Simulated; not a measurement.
# Geometry relaxation, with input and output: CH₆OSi

- system: CH₆OSi
- method: RKS PBE0-D4/def2-TZVP

Figures and captions count atoms from 1; the log counts them from 0 in places.

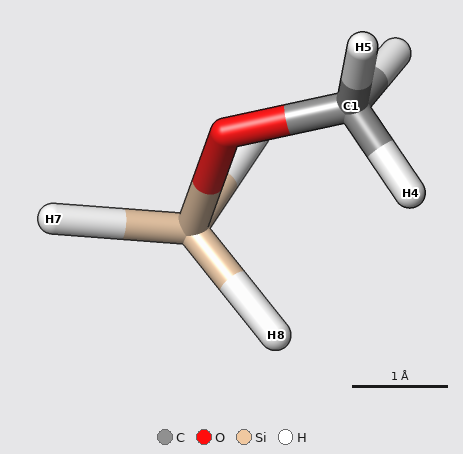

Fig. 1: The input geometry (stick view, seen at a tilt; atoms are numbered from 1 in the order of the input).

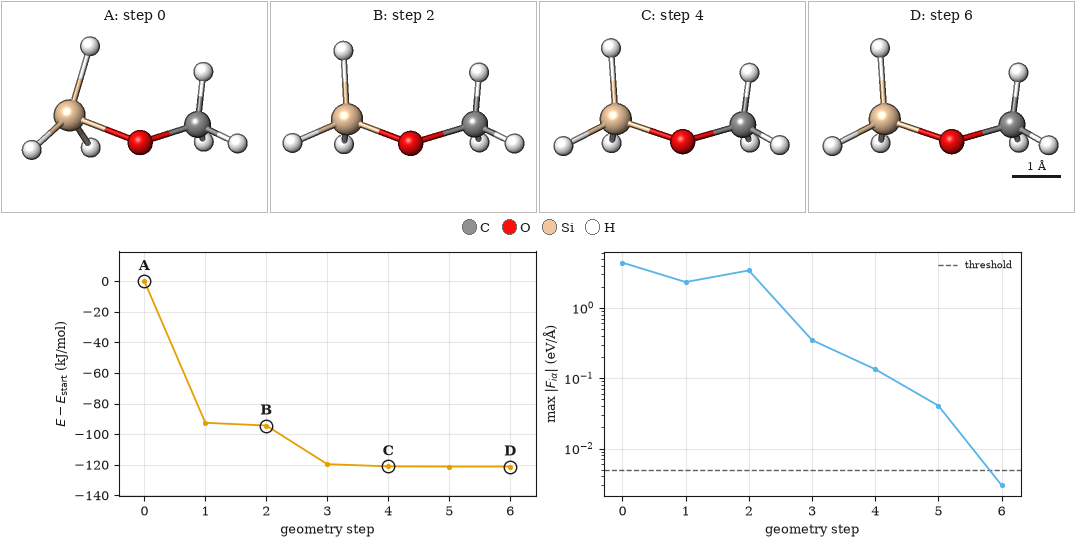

Fig. 2: Frames of the relaxation (ball-and-stick view, seen at a tilt) above the curves, on which the letters mark them (the first geometry is step 0 here and step 1 in the log).

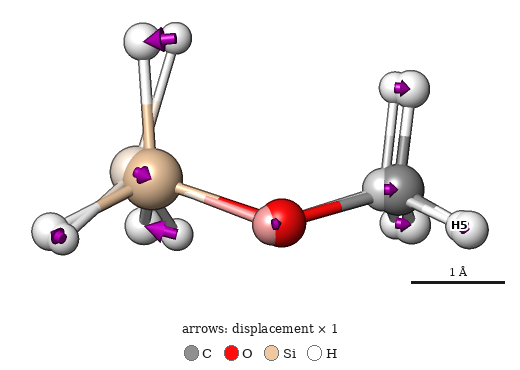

Fig. 3: Start (faint) and end (solid) with the displacements as pink arrows, at true length (ball-and-stick view, seen at a tilt). The two geometries are laid on each other by the best rigid fit. The energy falls by 121.1 kJ/mol in 6 geometry steps. The largest force component goes from 4.4 to 0.003 eV/Å. The largest moves after the best rigid fit, 0.37 Å, are those of H8 and H9. By element the largest moves are H 0.37 Å, Si 0.22 Å, C 0.16 Å, O 0.10 Å. Distances before and after: O2–Si3 1.798 → 1.642 Å, C1–O2 1.373 → 1.408 Å, Si3–H8 1.517 → 1.490 Å, Si3–H7 1.504 → 1.481 Å. Among the angles that change: O2–Si3–H8 91.2° → 110.9°, O2–Si3–H7 87.1° → 106.5°, H7–Si3–H8 122.2° → 110.3°. (Atoms are counted from 1 in the order of the input.)

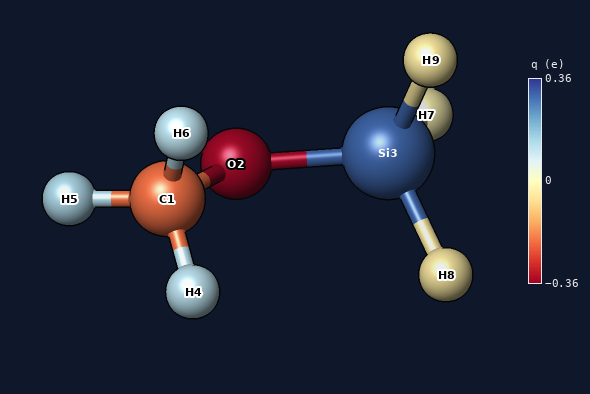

Fig. 4: Mulliken charges, as the colour of each atom (ball-and-stick view, seen at a tilt; atoms are numbered from 1 in the order of the input; Mulliken charges depend strongly on the basis). By element: C −0.21, O −0.35, Si +0.30 and H −0.04 to +0.13 e.

The input and output of the run follow.

### The input
```yaml
crystal:
  periodic: [false, false, false]
  atoms:
    - {symbol: C, position_ang: [0.360599, 0.201331, 1.457373]}
    - {symbol: O, position_ang: [0.930723, 0.228327, 0.208561]}
    - {symbol: Si, position_ang: [-0.160473, -0.132666, -1.173474]}
    - {symbol: H, position_ang: [-0.464697, 0.934267, 1.565781]}
    - {symbol: H, position_ang: [1.108306, 0.435836, 2.232044]}
    - {symbol: H, position_ang: [-0.071678, -0.788798, 1.708065]}
    - {symbol: H, position_ang: [1.032272, 0.064356, -2.068280]}
    - {symbol: H, position_ang: [-1.078557, 1.011992, -0.787418]}
    - {symbol: H, position_ang: [-0.512042, -1.485378, -0.582964]}
basis:
  gaussian: {orbitals: def2-TZVP}
hamiltonian: {xc: pbe0, dispersion: d4}
relax: {f_tol: 0.005, max_steps: 200}
```

Command:
```bash
dft run in.yaml --threads 4 --pin off --events-out ev --progress --plain --max-ram 9574MiB
```

### Output
```
Functional definition: PBE0
  name "PBE0"
  cite "Adamo & Barone, J. Chem. Phys. 110, 6158 (1999) doi:10.1063/1.478522"
  cite "Perdew, Burke & Ernzerhof, Phys. Rev. Lett. 77, 3865 (1996) doi:10.1103/PhysRevLett.77.3865"
  parent pbe
  parameter a = 0.25
  parameter kappa = 0.804
  parameter beta = 0.06672455060314922
  exchange = (1 - a)*pbe_x(kappa = kappa, mu = beta*pi^2/3) + a*exact_x
  correlation = pbe_c(beta = beta)
863 factors; their error is unknown
mean field evaluation 1: about -11047.5002 eV, gradient 5.3e1 eV
mean field evaluation 2: about -10990.7814 eV, gradient 1.4e2 eV
mean field evaluation 4: about -11052.9861 eV, gradient 9.6e0 eV
mean field evaluation 8: about -11053.2837 eV, gradient 3.0e-1 eV
mean field -11053.28385731 eV, -406.2006895712 hartree, gradient 5.7e-5 eV, S^2 0.000000; 0 other end points of the search recorded, 0 dependent functions left out
the calculation of the forces begins
reference -11053.28388840 eV, -406.2006907137 hartree; 17, 17 occupied and 118, 118 virtual orbitals, 863 factors
relax step   1: F+E_penalty+E_count = -11053.39470737 eV  Δ(F+E_penalty+E_count) = +0.000e0 eV  max|allowed force component| = 4.405e0 eV/Å  Δτ_max = 0.0000 Å  (25 SCF iters, accepted)
these checks for a lower state are left out or cut short: starts, cluster_reference, orbital_swaps, neighbouring_geometries, increment
863 factors; their error is unknown
mean field evaluation 16: about -11053.9693 eV, gradient 9.3e0 eV
mean field -11054.24336010 eV, -406.2359506485 hartree, gradient 7.1e-6 eV, S^2 0.000000; 0 other end points of the search recorded, 0 dependent functions left out
the calculation of the forces begins
reference -11054.24339110 eV, -406.2359517876 hartree; 17, 17 occupied and 118, 118 virtual orbitals, 863 factors
relax step   2: F+E_penalty+E_count = -11054.35359391 eV  Δ(F+E_penalty+E_count) = -9.589e-1 eV  max|allowed force component| = 2.331e0 eV/Å  Δτ_max = 0.1948 Å  (29 SCF iters, accepted)
these checks for a lower state are left out or cut short: starts, cluster_reference, orbital_swaps, neighbouring_geometries, increment
863 factors; their error is unknown
mean field -11054.26345627 eV, -406.2366891691 hartree, gradient 6.6e-6 eV, S^2 0.000000; 0 other end points of the search recorded, 0 dependent functions left out
the calculation of the forces begins
reference -11054.26348601 eV, -406.2366902619 hartree; 17, 17 occupied and 118, 118 virtual orbitals, 863 factors
relax step   3: F+E_penalty+E_count = -11054.37237944 eV  Δ(F+E_penalty+E_count) = -1.879e-2 eV  max|allowed force component| = 3.409e0 eV/Å  Δτ_max = 0.2000 Å  (34 SCF iters, accepted)
these checks for a lower state are left out or cut short: starts, cluster_reference, orbital_swaps, neighbouring_geometries, increment
863 factors; their error is unknown
mean field evaluation 32: about -11054.4914 eV, gradient 1.4e-1 eV
mean field -11054.52396235 eV, -406.2462625908 hartree, gradient 2.3e-5 eV, S^2 0.000000; 0 other end points of the search recorded, 0 dependent functions left out
the calculation of the forces begins
reference -11054.52399268 eV, -406.2462637057 hartree; 17, 17 occupied and 118, 118 virtual orbitals, 863 factors
relax step   4: F+E_penalty+E_count = -11054.63382056 eV  Δ(F+E_penalty+E_count) = -2.614e-1 eV  max|allowed force component| = 3.483e-1 eV/Å  Δτ_max = 0.0892 Å  (27 SCF iters, accepted)
these checks for a lower state are left out or cut short: starts, cluster_reference, orbital_swaps, neighbouring_geometries, increment
863 factors; their error is unknown
mean field -11054.53992762 eV, -406.2468493037 hartree, gradient 1.8e-5 eV, S^2 0.000000; 0 other end points of the search recorded, 0 dependent functions left out
the calculation of the forces begins
reference -11054.53995835 eV, -406.2468504329 hartree; 17, 17 occupied and 118, 118 virtual orbitals, 863 factors
relax step   5: F+E_penalty+E_count = -11054.64876154 eV  Δ(F+E_penalty+E_count) = -1.494e-2 eV  max|allowed force component| = 1.342e-1 eV/Å  Δτ_max = 0.0870 Å  (28 SCF iters, accepted)
these checks for a lower state are left out or cut short: starts, cluster_reference, orbital_swaps, neighbouring_geometries, increment
863 factors; their error is unknown
mean field -11054.54123645 eV, -406.2468974023 hartree, gradient 1.4e-5 eV, S^2 0.000000; 0 other end points of the search recorded, 0 dependent functions left out
the calculation of the forces begins
reference -11054.54126717 eV, -406.2468985312 hartree; 17, 17 occupied and 118, 118 virtual orbitals, 863 factors
relax step   6: F+E_penalty+E_count = -11054.65003157 eV  Δ(F+E_penalty+E_count) = -1.270e-3 eV  max|allowed force component| = 4.066e-2 eV/Å  Δτ_max = 0.0059 Å  (29 SCF iters, accepted)
these checks for a lower state are left out or cut short: starts, cluster_reference, orbital_swaps, neighbouring_geometries, increment
863 factors; their error is unknown
mean field -11054.54126332 eV, -406.2468983898 hartree, gradient 1.8e-5 eV, S^2 0.000000; 0 other end points of the search recorded, 0 dependent functions left out
the calculation of the forces begins
reference -11054.54129403 eV, -406.2468995185 hartree; 17, 17 occupied and 118, 118 virtual orbitals, 863 factors
relax step   7: F+E_penalty+E_count = -11054.65005360 eV  Δ(F+E_penalty+E_count) = -2.202e-5 eV  max|allowed force component| = 3.016e-3 eV/Å  Δτ_max = 0.0009 Å  (21 SCF iters, accepted)
863 factors; their error is unknown
mean field evaluation 64: about -11054.5083 eV, gradient 5.4e-1 eV
mean field -11054.54126332 eV, -406.2468983898 hartree, gradient 1.8e-5 eV, S^2 0.000000; 1 other end points of the search recorded, 0 dependent functions left out
the calculation of the forces begins
reference -11054.54129403 eV, -406.2468995185 hartree; 17, 17 occupied and 118, 118 virtual orbitals, 863 factors
Total energy: -11054.65008431 eV, -406.2508974874 hartree
Atom 0 at     0.376355     0.217702     1.612679 Å, force    -0.001037    -0.000475    -0.003016 eV/Å
Atom 1 at     0.903876     0.230421     0.307056 Å, force     0.000505     0.000090    -0.000369 eV/Å
Atom 2 at    -0.014863    -0.086830    -1.016399 Å, force     0.000950     0.000336     0.001621 eV/Å
Atom 3 at    -0.419916     0.961996     1.731838 Å, force    -0.000347    -0.000082     0.000866 eV/Å
Atom 4 at     1.180912     0.458147     2.309443 Å, force     0.000894     0.000185    -0.000020 eV/Å
Atom 5 at    -0.026054    -0.768171     1.874089 Å, force    -0.000415     0.000067     0.000844 eV/Å
Atom 6 at     0.883827     0.021119    -2.187985 Å, force    -0.000006     0.000048     0.000425 eV/Å
Atom 7 at    -1.135794     0.888553    -1.131605 Å, force    -0.000365     0.000295    -0.000207 eV/Å
Atom 8 at    -0.603890    -1.453671    -0.939428 Å, force    -0.000178    -0.000464    -0.000144 eV/Å
Dipole moment:    -0.146929    -0.018951     0.175808 e Å
```

### Trajectory as extended XYZ (Å, eV, eV/Å), 7 frames, from step=1 to step=7
```
9
Properties=species:S:1:pos:R:3:forces:R:3 step=1 energy=-11053.39471
C     0.3606    0.2013    1.4574   -0.4924  -0.0442   0.8243
O     0.9307    0.2283    0.2086   -0.6050  -0.2926  -1.8870
Si   -0.1605   -0.1327   -1.1735    2.9759   1.0359   4.4050
H    -0.4647    0.9343    1.5658    0.1331  -0.0578  -0.0005
H     1.1083    0.4358    2.2320   -0.0891  -0.0389  -0.2258
H    -0.0717   -0.7888    1.7081    0.0953   0.1089  -0.0151
H     1.0323    0.0644   -2.0683   -1.0598  -0.3013  -0.7478
H    -1.0786    1.0120   -0.7874   -0.3940  -0.5804  -1.1462
H    -0.5120   -1.4854   -0.5830   -0.5640   0.1704  -1.2069
9
Properties=species:S:1:pos:R:3:forces:R:3 step=2 energy=-11054.35359
C     0.3826    0.2120    1.5270   -0.5620  -0.0409   1.0569
O     1.0227    0.2571    0.3057   -1.0203  -0.4230  -2.3311
Si   -0.0395   -0.0932   -1.0260    1.3949   0.4480   1.5964
H    -0.4470    0.9415    1.5972    0.1911  -0.0657   0.0219
H     1.1049    0.4419    2.3159   -0.0595  -0.0124   0.0143
H    -0.0538   -0.7828    1.7396    0.1432   0.1440   0.0044
H     0.9284    0.0297   -2.2048   -0.8487  -0.1578   0.4209
H    -1.1575    0.9683   -0.9488    0.5561  -0.7192  -0.3288
H    -0.5963   -1.5053   -0.7461    0.2051   0.8271  -0.4550
9
Properties=species:S:1:pos:R:3:forces:R:3 step=3 energy=-11054.37238
C     0.3688    0.2173    1.6287    0.8669   0.0620  -1.6442
O     0.9617    0.2377    0.2366   -0.1069   0.2553   3.4093
Si   -0.0085   -0.0849   -1.0101    0.1336   0.0121  -0.2207
H    -0.4286    0.9549    1.7037   -0.0790   0.1093  -0.1318
H     1.1253    0.4528    2.3940    0.0537  -0.0435  -0.6785
H    -0.0352   -0.7702    1.8460   -0.0195  -0.1516  -0.1107
H     0.7637   -0.0088   -2.2189    0.6331   0.0821  -0.7467
H    -1.0626    0.8865   -1.1047   -0.9205   0.6269  -0.0032
H    -0.5401   -1.4161   -0.9157   -0.5613  -0.9526   0.1264
9
Properties=species:S:1:pos:R:3:forces:R:3 step=4 energy=-11054.63382
C     0.3635    0.2118    1.5766    0.2525   0.0764   0.2321
O     0.9672    0.2447    0.3079   -0.1421  -0.0609  -0.3483
Si    0.0007   -0.0808   -0.9866    0.2299   0.0525   0.0031
H    -0.4388    0.9545    1.6571   -0.0228  -0.0099   0.0561
H     1.1409    0.4492    2.3063   -0.1324  -0.0215   0.1055
H    -0.0430   -0.7815    1.8003   -0.0269   0.0077   0.0546
H     0.8420    0.0108   -2.1966    0.0473   0.0059  -0.0593
H    -1.1092    0.8991   -1.0485   -0.1260   0.0770  -0.0303
H    -0.5788   -1.4386   -0.8568   -0.0795  -0.1272  -0.0135
9
Properties=species:S:1:pos:R:3:forces:R:3 step=5 energy=-11054.64876
C     0.3796    0.2180    1.6078   -0.1342  -0.0195   0.1324
O     0.9032    0.2302    0.3058    0.0858   0.0162  -0.0389
Si   -0.0152   -0.0868   -1.0155    0.0056  -0.0035  -0.0591
H    -0.4178    0.9584    1.7335   -0.0327   0.0535  -0.0328
H     1.1751    0.4571    2.3111    0.1181   0.0283   0.0164
H    -0.0254   -0.7639    1.8752   -0.0055  -0.0670  -0.0228
H     0.8822    0.0207   -2.1880    0.0037   0.0008  -0.0002
H    -1.1342    0.8878   -1.1311   -0.0264   0.0216   0.0004
H    -0.6030   -1.4521   -0.9391   -0.0144  -0.0305   0.0047
9
Properties=species:S:1:pos:R:3:forces:R:3 step=6 energy=-11054.65003
C     0.3762    0.2176    1.6118    0.0111   0.0058   0.0407
O     0.9040    0.2304    0.3068    0.0035   0.0006  -0.0029
Si   -0.0148   -0.0868   -1.0164   -0.0028  -0.0012  -0.0057
H    -0.4199    0.9619    1.7323   -0.0001  -0.0005  -0.0076
H     1.1807    0.4582    2.3097   -0.0108  -0.0038  -0.0163
H    -0.0260   -0.7681    1.8745   -0.0001  -0.0007  -0.0075
H     0.8836    0.0210   -2.1881    0.0015   0.0003  -0.0010
H    -1.1356    0.8886   -1.1316   -0.0015   0.0009   0.0001
H    -0.6037   -1.4536   -0.9393   -0.0009  -0.0015   0.0002
9
Properties=species:S:1:pos:R:3:forces:R:3 step=7 energy=-11054.65005
C     0.3764    0.2177    1.6127   -0.0010  -0.0005  -0.0030
O     0.9039    0.2304    0.3071    0.0005   0.0001  -0.0004
Si   -0.0149   -0.0868   -1.0164    0.0009   0.0003   0.0016
H    -0.4199    0.9620    1.7318   -0.0003  -0.0001   0.0009
H     1.1809    0.4581    2.3094    0.0009   0.0002   0.0000
H    -0.0261   -0.7682    1.8741   -0.0004   0.0001   0.0008
H     0.8838    0.0211   -2.1880    0.0000   0.0000   0.0004
H    -1.1358    0.8886   -1.1316   -0.0004   0.0003  -0.0002
H    -0.6039   -1.4537   -0.9394   -0.0002  -0.0005  -0.0001
```

### Key numbers

| quantity | value |
| --- | --- |
| outcome | converged |
| total energy | −11054.6501 eV |
| mean-field energy | −11054.5413 eV |
| dispersion energy | −0.1088 eV |
| SCF solution under orbital rotations | stable |
| largest force (length of the vector) at the end | 0.003 eV/Å |
| dipole moment | 1.10 D |
| hardware | 4 threads of Intel Xeon, 31 GiB of memory available, shared host |
| wall time | 6.5 s (CPU time 21 s) |
| peak memory | 0.52 GiB |
